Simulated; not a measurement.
# AlSi (quartet): correlated methods under varied settings at distance Si1–Al2 = 2.135 Å

Aim: run AlSi (quartet) at one geometry under a spread of methods and options, and see what each costs and gives.

Method: the settings change from run to run; program: unnamed code, Gaussian basis.

23 further runs of the same task are left out: 19 that didn't finish, 4 set aside as unsound or not needed.

### 1 The system

The geometry derives from a PBE0/def2-TZVP stationary point (not a proven minimum). One bond is set to the value named and the two fragments are kept rigid.

2 atoms, charge 0, spin multiplicity 4.

Atoms are counted from 1 here; the program's logs count them from 0.

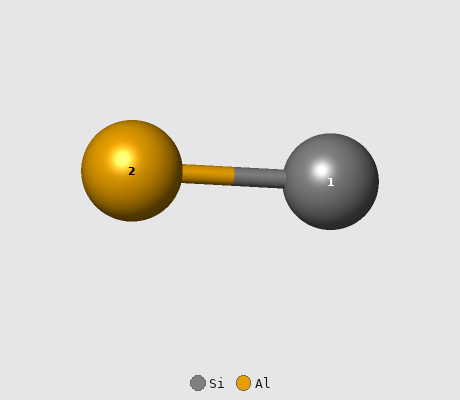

The structure; silicon grey, aluminium amber; atoms are numbered from 1 in the order of the file.

### 2 CASSCF(3,10)/cc-pVDZ

The input, in.yaml:

```yaml
crystal:
  periodic: [false, false, false]
  atoms:
    - {symbol: Si, position_ang: [0.000000, 0.000000, 0.000000]}
    - {symbol: Al, position_ang: [0.000000, 0.000000, 2.135000]}
basis:
  gaussian: {orbitals: cc-pVDZ}
magnetization: {spin_polarized: false, initial_magnetization: 3}
correlation: {active_space: {window: {electrons: 3, orbitals: 10}, states: [{multiplicity: 4, weights: [1, 1, 1]}], root: 0}}
```

Started as:

```sh
> dft run in.yaml --threads 1 --pin off --events-out ev --progress --plain --max-ram 2393MiB
```

Standard output:

```text
Functional definition: HF
  name "HF"
  cite "Fock, Z. Phys. 61, 126 (1930) doi:10.1007/BF01340294"
  parent pbe
  exchange = exact_x
  correlation = 0
659 factors; integrals over basis functions are off by at most 1.8e-7 eV
mean field evaluation 1: about -14442.2397 eV, gradient 4.1e0 eV
mean field evaluation 2: about -14442.3642 eV, gradient 4.5e0 eV
mean field evaluation 4: about -14442.6227 eV, gradient 7.3e-1 eV
mean field evaluation 8: about -14442.6352 eV, gradient 2.2e-1 eV
mean field evaluation 16: about -14442.3708 eV, gradient 1.9e0 eV
mean field -14442.63672597 eV, -530.7571101086 hartree, gradient 8.5e-6 eV, S^2 3.750000; 2 other end points of the search recorded, 0 dependent functions left out
reference -14442.63672597 eV, -530.7571101086 hartree; 15, 12 occupied and 21, 24 virtual orbitals, 659 factors
state -14442.92912270 eV, -530.7678554901 hartree
state -14439.84894300 eV, -530.6546609740 hartree
state -14439.84894300 eV, -530.6546609739 hartree
Total energy: -14442.92912270 eV, -530.7678554901 hartree
```

It took 3.3 s on 1 thread of Arm Neoverse V1, shared host.

From the report: 120 determinants; active occupations (of the averaged states) 0.99, 0.99, 0.34, 0.34, 0.33, 0.00, 0.00, 0.00, 0.00, 0.00.

### 3 MP2 on UHF/cc-pVDZ

The input, in.yaml:

```yaml
crystal:
  periodic: [false, false, false]
  atoms:
    - {symbol: Si, position_ang: [0.000000, 0.000000, 0.000000]}
    - {symbol: Al, position_ang: [0.000000, 0.000000, 2.135000]}
basis:
  gaussian: {orbitals: cc-pVDZ}
magnetization: {spin_polarized: true, initial_magnetization: 3}
correlation: {method: mp2, electrons: outside_noble_gas}
```

Launched as before.

Standard output:

```text
Functional definition: HF
  name "HF"
  cite "Fock, Z. Phys. 61, 126 (1930) doi:10.1007/BF01340294"
  parent pbe
  exchange = exact_x
  correlation = 0
367 factors; integrals over basis functions are off by at most 9.5e-4 eV
mean field evaluation 1: about -14442.2151 eV, gradient 4.5e0 eV
mean field evaluation 2: about -14442.3524 eV, gradient 4.7e0 eV
mean field evaluation 4: about -14442.6935 eV, gradient 7.3e-1 eV
mean field evaluation 8: about -14442.7120 eV, gradient 1.6e-2 eV
mean field evaluation 16: about -14442.4100 eV, gradient 1.7e0 eV
mean field evaluation 32: about -14442.5068 eV, gradient 1.3e0 eV
mean field -14442.71196040 eV, -530.7598749228 hartree, gradient 2.4e-6 eV, S^2 3.764142; 6 other end points of the search recorded, 0 dependent functions left out
10 core orbitals not correlated: weight in the atoms' cores, before any rotation towards them, 1.000 or more for the frozen orbitals, at most 0.000 for the correlated occupied ones
reference -14442.71196040 eV, -530.7598749228 hartree; 5, 2 occupied and 21, 24 virtual orbitals, 367 factors
second order -2.76593337 eV of doubles, -0.00000000 eV of singles
Total energy: -14445.47789377 eV, -530.8615210993 hartree
```

Wall time 0.42 s (1 thread of Arm Neoverse V1, shared host).

From the report: ⟨S²⟩ of the determinant 3.764 (pure quartet: 3.75).

### 4 CCSD(T) on UHF/cc-pVDZ

in.yaml, as its differences from that of step 3:

```diff
@@ -8,2 +8,3 @@
 magnetization: {spin_polarized: true, initial_magnetization: 3}
-correlation: {method: mp2, electrons: outside_noble_gas}
+hamiltonian: {pseudopotentials: {relativity: scalar}}
+correlation: {method: ccsd_t, electrons: all, diis_vectors: 1}
```

Same command.

Standard output, shortened:

```text
Functional definition: HF
  name "HF"
  cite "Fock, Z. Phys. 61, 126 (1930) doi:10.1007/BF01340294"
  parent pbe
[...]
367 factors; integrals over basis functions are off by at most 9.5e-4 eV
[...]
mean field -14468.24355016 eV, -531.6981435408 hartree, gradient 2.5e-6 eV, S^2 3.764124; 12 other end points of the search recorded, 0 dependent functions left out
determinant -14468.24355016 eV, -531.6981435408 hartree, with singles and doubles -14472.05331862 eV, -531.8381499494 hartree
determinant -14466.08849633 eV, -531.6189467733 hartree, with singles and doubles -14469.66891211 eV, -531.7505246261 hartree
determinant -14466.08262931 eV, -531.6187311641 hartree, with singles and doubles -14469.67189502 eV, -531.7506342460 hartree
determinant -14465.38808882 eV, -531.5932072720 hartree, with singles and doubles -14469.35700103 eV, -531.7390621055 hartree
determinant -14465.29769359 eV, -531.5898853084 hartree, with singles and doubles -14468.67571012 eV, -531.7140251261 hartree
determinant -14464.87642176 eV, -531.5744038544 hartree, with singles and doubles -14469.07707949 eV, -531.7287751784 hartree
determinant -14464.74842828 eV, -531.5697001806 hartree, with singles and doubles -14467.59665187 eV, -531.6743704669 hartree
reference -14468.24355016 eV, -531.6981435408 hartree; 15, 12 occupied and 21, 24 virtual orbitals, 367 factors
second order -3.06892770 eV of doubles, -0.00000000 eV of singles
cycle   1  -3.80958474 eV  change    1.8e-4 eV  update   4.7e-4
[...]
cycle   6  -3.80950258 eV  change   -1.3e-5 eV  update   1.8e-5
perturbative correction -0.17149057 eV, -0.0063021621 hartree
Total energy: -14472.22454331 eV, -531.8444423404 hartree
Relativity: scalar
```

Run time: 5.5 s. Hardware: 1 thread of Arm Neoverse V1, shared host.

From the report: ⟨S²⟩ of the determinant 3.764 (pure quartet: 3.75); correlation -3.9810 eV; T1 0.012; largest double amplitude 0.09.

### 5 BCCD(T)/aug-cc-pVDZ

The input, in.yaml:

```yaml
crystal:
  periodic: [false, false, false]
  atoms:
    - {symbol: Si, position_ang: [0.000000, 0.000000, 0.000000]}
    - {symbol: Al, position_ang: [0.000000, 0.000000, 2.135000]}
basis:
  gaussian: {orbitals: aug-cc-pVDZ, fitting: {mean_field: def2-universal-jkfit}}
magnetization: {spin_polarized: false, initial_magnetization: 3}
hamiltonian: {xc: {name: PBE0}}
correlation: {method: bccd_t, electrons: outside_noble_gas}
accuracy: high
scf: {lower_state_search: light}
output: {forces: true}
```

Same command.

Standard output, shortened:

```text
Functional definition: PBE0
  name "PBE0"
  cite "Adamo & Barone, J. Chem. Phys. 110, 6158 (1999) doi:10.1063/1.478522"
  cite "Perdew, Burke & Ernzerhof, Phys. Rev. Lett. 77, 3865 (1996) doi:10.1103/PhysRevLett.77.3865"
  parent pbe
[...]
256 factors; integrals over basis functions are off by at most 1.6e-1 eV
[...]
mean field -14464.79659588 eV, -531.5714703073 hartree, gradient 2.2e-8 eV, S^2 3.750000; 0 other end points of the search recorded, 0 dependent functions left out
[...]
10 core orbitals not correlated: weight in the atoms' cores, before any rotation towards them, 1.000 or more for the frozen orbitals, at most 0.000 for the correlated occupied ones
reference -14442.52185680 eV, -530.7528887443 hartree; 5, 2 occupied and 39, 42 virtual orbitals, 256 factors
second order -3.03273922 eV of doubles, -0.10484028 eV of singles
cycle   1  -3.58212178 eV  change   -4.5e-1 eV  update   7.0e-2
[...]
cycle  25  -3.77175336 eV  change  -2.8e-10 eV  update  5.9e-10
perturbative correction -0.18681523 eV, -0.0068653331 hartree
[...]
Total energy: -14446.48042539 eV, -530.8983634569 hartree
Atom 0 at     0.000000     0.000000     0.000000 Å, force     0.000000     0.000000    -4.400691 eV/Å
Atom 1 at     0.000000     0.000000     2.135000 Å, force     0.000000    -0.000000     4.400691 eV/Å
Dipole moment:    -0.000000    -0.000000     0.158947 e Å
```

Wall time 13 s (1 thread of Arm Neoverse V1, shared host).

From the report: correlation -3.9586 eV; largest double amplitude 0.05.

### 6 The runs in one table

Where basis and cores are those of an earlier FCI/cc-pVDZ run (-14446.4557 eV), and the state is the same kind, the miss against it is given.

```csv
level,correlated,functions,energy (eV),from FCI (meV),time
"CASSCF(3,10)/cc-pVDZ (lowest root of an average)",,36,-14442.9291,,3.3 s
MP2 on UHF/cc-pVDZ,outside noble gas,36,-14445.4779,977.8,0.42 s
CCSD(T) on UHF/cc-pVDZ (relativity set),all,36,-14472.2245,,5.5 s
BCCD(T)/aug-cc-pVDZ (on PBE0 orbitals),outside noble gas,54,-14446.4804,,13 s
```

### 7 Summary of results

| quantity | value |
| --- | --- |
| runs | 4 |
| quickest | MP2 on UHF/cc-pVDZ, 0.42 s |
| slowest | BCCD(T)/aug-cc-pVDZ (on PBE0 orbitals), 13 s |

In words: Total energies in different bases, with other cores or another treatment of relativity can't be set against each other. BCCD(T)/aug-cc-pVDZ (on PBE0 orbitals) took 31 times as long as MP2 on UHF/cc-pVDZ; the jobs differ in more than the method.
